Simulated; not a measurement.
# AlB₂H₇O₂Si: one molecule under many settings

Aim: run AlB₂H₇O₂Si under a spread of inputs, and see what each costs and gives.

Program: an electronic-structure code, Gaussian basis. Level of theory: the settings change from run to run. These are calculated values, not measurements.

## (1) The geometry

An earlier PBE0-D4 in a triple-zeta def2 set relaxation fixed the geometry.

13 atoms, charge 0, spin multiplicity 1.

Atoms are counted from 1 here; the program's logs count them from 0.

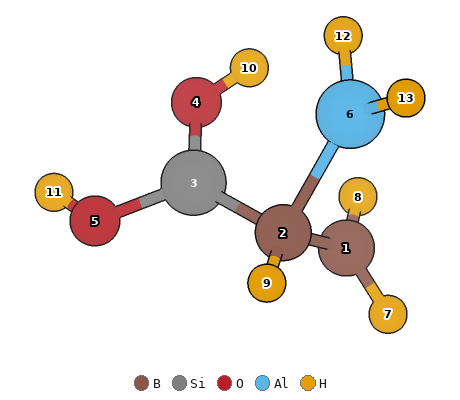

The structure; boron brown, silicon grey, oxygen red, aluminium blue, hydrogen amber; atoms are numbered from 1 in the order of the file.

Coordinates:

```csv
atom,x (Å),y (Å),z (Å)
B1,-1.4657,0.7063,-0.3018
B2,0.0435,1.2027,0.1182
Si3,0.8654,-0.1973,-0.8294
O4,0.6145,-1.8000,-0.7628
O5,1.9378,0.0313,-2.0178
Al6,-0.1859,0.1161,1.9071
H7,-2.2940,1.5253,-0.5866
H8,-1.8584,-0.4367,-0.3147
H9,0.4882,2.3083,0.0819
H10,0.0909,-2.0956,-0.0056
H11,2.2791,-0.7456,-2.4699
H12,-0.3145,-1.4830,1.8768
H13,-0.1805,0.8336,3.3197
```

## (2) B3LYP/def2-TZVPP

Set apart from the defaults: D3(BJ) dispersion, the search for lower states set to full.

in.yaml reads:

```yaml
crystal:
  periodic: [false, false, false]
  atoms:
    - {symbol: B, position_ang: [-1.465742, 0.706309, -0.301824]}
    - {symbol: B, position_ang: [0.043541, 1.202693, 0.118191]}
    - {symbol: Si, position_ang: [0.865363, -0.197288, -0.829353]}
    - {symbol: O, position_ang: [0.614506, -1.800027, -0.762835]}
    - {symbol: O, position_ang: [1.937774, 0.031271, -2.017779]}
    - {symbol: Al, position_ang: [-0.185887, 0.116098, 1.907085]}
    - {symbol: H, position_ang: [-2.294036, 1.525324, -0.586645]}
    - {symbol: H, position_ang: [-1.858375, -0.436736, -0.314693]}
    - {symbol: H, position_ang: [0.488208, 2.308301, 0.081919]}
    - {symbol: H, position_ang: [0.090869, -2.095596, -0.005632]}
    - {symbol: H, position_ang: [2.279079, -0.745559, -2.469857]}
    - {symbol: H, position_ang: [-0.314531, -1.483021, 1.876752]}
    - {symbol: H, position_ang: [-0.180470, 0.833630, 3.319670]}
basis:
  gaussian: {orbitals: def2-TZVPP}
hamiltonian: {xc: {name: B3LYP}, dispersion: d3bj}
scf: {lower_state_search: full}
```

Run with:

```console
$ dft run in.yaml --threads 4 --pin off --events-out ev --progress --plain --max-ram 10444MiB
```

Standard output:

```text
Functional definition: B3LYP
  name "B3LYP"
  cite "Stephens, Devlin, Chabalowski & Frisch, J. Phys. Chem. 98, 11623 (1994) doi:10.1021/j100096a001"
  cite "Becke, Phys. Rev. A 38, 3098 (1988) doi:10.1103/PhysRevA.38.3098"
  cite "Lee, Yang & Parr, Phys. Rev. B 37, 785 (1988) doi:10.1103/PhysRevB.37.785"
  cite "Vosko, Wilk & Nusair, Can. J. Phys. 58, 1200 (1980) doi:10.1139/p80-159"
  parameter a0 = 0.2
  parameter ax = 0.72
  parameter ac = 0.81
  exchange = (1 - a0 - ax)*slater_x + ax*b88_x + a0*exact_x
  correlation = (1 - ac)*vwn_rpa_c + ac*lyp_c
1637 factors; their error is unknown
mean field evaluation 1: about -20026.4413 eV, gradient 8.5e1 eV
mean field evaluation 2: about -20005.4521 eV, gradient 1.3e2 eV
mean field evaluation 4: about -20040.7097 eV, gradient 7.5e0 eV
mean field evaluation 8: about -20040.8647 eV, gradient 1.5e-1 eV
mean field evaluation 16: about -20040.8844 eV, gradient 3.6e-4 eV
mean field -20040.88443264 eV, -736.4889187002 hartree, gradient 7.7e-5 eV, S^2 0.000000; 0 other end points of the search recorded, 0 dependent functions left out
reference -20040.88476037 eV, -736.4889307438 hartree; 30, 30 occupied and 276, 276 virtual orbitals, 1637 factors
Total energy: -20041.48171516 eV, -736.5108684279 hartree
```

Run time: 4.6 s. Hardware: 4 threads of Arm Neoverse V2, shared host; peak memory 0.74 GiB.

## (3) B3LYP5/cc-pVTZ

in.yaml, as its differences from that of step 2:

```diff
@@ -17,4 +17,4 @@
 basis:
-  gaussian: {orbitals: def2-TZVPP}
-hamiltonian: {xc: {name: B3LYP}, dispersion: d3bj}
-scf: {lower_state_search: full}
+  gaussian: {orbitals: cc-pVTZ}
+hamiltonian: {xc: {name: B3LYP5}}
+output: {forces: true}
```

The command is unchanged.

Standard output (excerpt; [...] marks lines left out):

```text
Functional definition: B3LYP5
  name "B3LYP5"
  cite "Stephens, Devlin, Chabalowski & Frisch, J. Phys. Chem. 98, 11623 (1994) doi:10.1021/j100096a001"
  cite "Becke, Phys. Rev. A 38, 3098 (1988) doi:10.1103/PhysRevA.38.3098"
  cite "Lee, Yang & Parr, Phys. Rev. B 37, 785 (1988) doi:10.1103/PhysRevB.37.785"
  cite "Vosko, Wilk & Nusair, Can. J. Phys. 58, 1200 (1980) doi:10.1139/p80-159"
[...]
1747 factors; their error is unknown
[...]
mean field -20034.45911060 eV, -736.2527924704 hartree, gradient 4.6e-5 eV, S^2 0.000000; 0 other end points of the search recorded, 0 dependent functions left out
[...]
reference -20034.45942944 eV, -736.2528041876 hartree; 30, 30 occupied and 256, 256 virtual orbitals, 1747 factors
Total energy: -20034.45942944 eV, -736.2528041876 hartree
Atom 0 at    -1.465742     0.706309    -0.301824 Å, force    -0.192392     0.064599    -0.061280 eV/Å
[...]
Atom 3 at     0.614506    -1.800027    -0.762835 Å, force    -0.062088    -0.402843     0.022927 eV/Å
Atom 4 at     1.937774     0.031271    -2.017779 Å, force     0.300523     0.089644    -0.330614 eV/Å
Atom 5 at    -0.185887     0.116098     1.907085 Å, force     0.029846    -0.009103     0.218457 eV/Å
Atom 6 at    -2.294036     1.525324    -0.586645 Å, force     0.061678    -0.084782     0.027093 eV/Å
Atom 7 at    -1.858375    -0.436736    -0.314693 Å, force     0.032671     0.170206    -0.010338 eV/Å
Atom 8 at     0.488208     2.308301     0.081919 Å, force    -0.058460    -0.120047     0.000829 eV/Å
Atom 9 at     0.090869    -2.095596    -0.005632 Å, force    -0.010852    -0.081099     0.006449 eV/Å
Atom 10 at     2.279079    -0.745559    -2.469857 Å, force     0.047588    -0.041100    -0.057566 eV/Å
Atom 11 at    -0.314531    -1.483021     1.876752 Å, force     0.000964     0.041694     0.025996 eV/Å
Atom 12 at    -0.180470     0.833630     3.319670 Å, force    -0.007989    -0.028195    -0.010375 eV/Å
Dipole moment:     0.322436    -0.471272    -0.165489 e Å
```

It took 6.5 s on 4 threads of Arm Neoverse V2, shared host; peak memory 1 GiB.

Largest force 0.456 eV/Å, dipole 2.86 D.

## (4) wPBEh/def2-mTZVPP

in.yaml, as its differences from that of step 3:

```diff
@@ -17,4 +17,3 @@
 basis:
-  gaussian: {orbitals: cc-pVTZ}
-hamiltonian: {xc: {name: B3LYP5}}
-output: {forces: true}
+  gaussian: {orbitals: def2-mTZVPP}
+hamiltonian: {xc: {name: wPBEh}}
```

Same command.

Standard output (excerpt; [...] marks lines left out):

```text
Functional definition: wPBEh
  name "wPBEh"
  cite "Heyd, Scuseria & Ernzerhof, J. Chem. Phys. 118, 8207 (2003) doi:10.1063/1.1564060"
  cite "Krukau, Vydrov, Izmaylov & Scuseria, J. Chem. Phys. 125, 224106 (2006) doi:10.1063/1.2404663"
  cite "Heyd & Scuseria, J. Chem. Phys. 120, 7274 (2004) doi:10.1063/1.1668634"
  cite "Ernzerhof & Perdew, J. Chem. Phys. 109, 3313 (1998) doi:10.1063/1.476928"
  cite "Perdew, Burke & Ernzerhof, Phys. Rev. Lett. 77, 3865 (1996) doi:10.1103/PhysRevLett.77.3865"
  parent pbe
[...]
1565 factors; their error is unknown
157 factors; integrals over basis functions are off by at most 3.8e-7 eV
[...]
mean field -20027.26234718 eV, -735.9883162928 hartree, gradient 3.4e-5 eV, S^2 0.000000; 0 other end points of the search recorded, 0 dependent functions left out
reference -20027.26240457 eV, -735.9883184019 hartree; 30, 30 occupied and 140, 140 virtual orbitals, 1565 factors
Total energy: -20027.26240457 eV, -735.9883184019 hartree
```

It took 2 s on 4 threads of Arm Neoverse V2, shared host.

## (5) PBE/def2-TZVPD

This run has density fitting with def2-universal-jkfit, D4 dispersion.

in.yaml, as its differences from that of step 4:

```diff
@@ -17,3 +17,4 @@
 basis:
-  gaussian: {orbitals: def2-mTZVPP}
-hamiltonian: {xc: {name: wPBEh}}
+  gaussian: {orbitals: def2-TZVPD, fitting: {mean_field: def2-universal-jkfit}}
+hamiltonian: {xc: {name: PBE}, dispersion: d4}
+output: {forces: true}
```

Launched as before.

Standard output (excerpt; [...] marks lines left out):

```text
Functional definition: PBE
  name "PBE"
  cite "Perdew, Burke & Ernzerhof, Phys. Rev. Lett. 77, 3865 (1996) doi:10.1103/PhysRevLett.77.3865"
  parent pbe
[...]
686 factors; integrals over basis functions are off by at most 8.8e-1 eV
[...]
mean field -20024.76230236 eV, -735.8964413404 hartree, gradient 2.9e-5 eV, S^2 0.000000; 0 other end points of the search recorded, 0 dependent functions left out
[...]
reference -20024.76237717 eV, -735.8964440895 hartree; 30, 30 occupied and 273, 273 virtual orbitals, 686 factors
Total energy: -20025.10877008 eV, -735.9091737942 hartree
Atom 0 at    -1.465742     0.706309    -0.301824 Å, force     0.074524    -0.037374     0.013578 eV/Å
Atom 1 at     0.043541     1.202693     0.118191 Å, force    -0.086625     0.165036     0.047506 eV/Å
Atom 2 at     0.865363    -0.197288    -0.829353 Å, force    -0.220136     0.293691     0.384578 eV/Å
Atom 3 at     0.614506    -1.800027    -0.762835 Å, force     0.202069    -0.464028    -0.428262 eV/Å
Atom 4 at     1.937774     0.031271    -2.017779 Å, force     0.221914     0.589451    -0.226952 eV/Å
Atom 5 at    -0.185887     0.116098     1.907085 Å, force     0.010903    -0.002757    -0.051009 eV/Å
Atom 6 at    -2.294036     1.525324    -0.586645 Å, force    -0.087569     0.110706    -0.030844 eV/Å
Atom 7 at    -1.858375    -0.436736    -0.314693 Å, force    -0.059221    -0.110936    -0.003084 eV/Å
Atom 8 at     0.488208     2.308301     0.081919 Å, force     0.060430     0.139039    -0.002343 eV/Å
Atom 9 at     0.090869    -2.095596    -0.005632 Å, force    -0.311242    -0.178704     0.464786 eV/Å
Atom 10 at     2.279079    -0.745559    -2.469857 Å, force     0.207757    -0.448861    -0.270177 eV/Å
Atom 11 at    -0.314531    -1.483021     1.876752 Å, force    -0.011319    -0.123116    -0.009271 eV/Å
Atom 12 at    -0.180470     0.833630     3.319670 Å, force    -0.001487     0.067854     0.111492 eV/Å
Dipole moment:     0.303185    -0.434620    -0.148924 e Å
```

It took 3.4 s on 4 threads of Arm Neoverse V2, shared host.

Largest force 0.669 eV/Å, dipole 2.64 D.

## (6) r2SCAN0/def2-mTZVPP

This run has charge +1, multiplicity 2, atoms shaken by 0.03 Å, density fitting with cc-pVTZ-jkfit.

in.yaml reads:

```yaml
crystal:
  periodic: [false, false, false]
  atoms:
    - {symbol: B, position_ang: [-1.459121, 0.697141, -0.314721]}
    - {symbol: B, position_ang: [0.022293, 1.221890, 0.132799]}
    - {symbol: Si, position_ang: [0.839292, -0.233978, -0.873272]}
    - {symbol: O, position_ang: [0.651427, -1.828717, -0.748765]}
    - {symbol: O, position_ang: [1.925772, 0.037859, -2.011023]}
    - {symbol: Al, position_ang: [-0.108080, 0.077409, 1.889040]}
    - {symbol: H, position_ang: [-2.312330, 1.521027, -0.528603]}
    - {symbol: H, position_ang: [-1.858757, -0.432067, -0.284200]}
    - {symbol: H, position_ang: [0.465130, 2.310913, 0.115587]}
    - {symbol: H, position_ang: [0.145061, -2.064431, -0.047531]}
    - {symbol: H, position_ang: [2.338098, -0.712207, -2.479375]}
    - {symbol: H, position_ang: [-0.288892, -1.460650, 1.899326]}
    - {symbol: H, position_ang: [-0.167479, 0.808405, 3.323435]}
basis:
  gaussian: {orbitals: def2-mTZVPP, fitting: {mean_field: cc-pVTZ-jkfit}}
total_charge: 1
magnetization: {spin_polarized: true, initial_magnetization: 1}
hamiltonian: {xc: {name: r2SCAN0}}
```

The command is unchanged.

Standard output (excerpt; [...] marks lines left out):

```text
Functional definition: r2SCAN0
  name "r2SCAN0"
  cite "Bursch, Neugebauer, Ehlert & Grimme, J. Chem. Phys. 156, 134105 (2022) doi:10.1063/5.0086040"
  cite "Furness, Kaplan, Ning, Perdew & Sun, J. Phys. Chem. Lett. 11, 8208 (2020) doi:10.1021/acs.jpclett.0c02405"
  cite "Furness, Kaplan, Ning, Perdew & Sun, J. Phys. Chem. Lett. 11, 9248 (2020) doi:10.1021/acs.jpclett.0c03077"
  parent r2scan
[...]
768 factors; integrals over basis functions are off by at most 2.6e-1 eV
[...]
mean field -20024.21210719 eV, -735.8762220409 hartree, gradient 5.1e-5 eV, S^2 0.762109; 2 other end points of the search recorded, 0 dependent functions left out
reference -20024.21212308 eV, -735.8762226248 hartree; 30, 29 occupied and 140, 141 virtual orbitals, 768 factors
Total energy: -20024.21212308 eV, -735.8762226248 hartree
```

Run time: 9.5 s. Hardware: 4 threads of Arm Neoverse V2, shared host.

⟨S²⟩ 0.762.

[end of part 1 of 2]
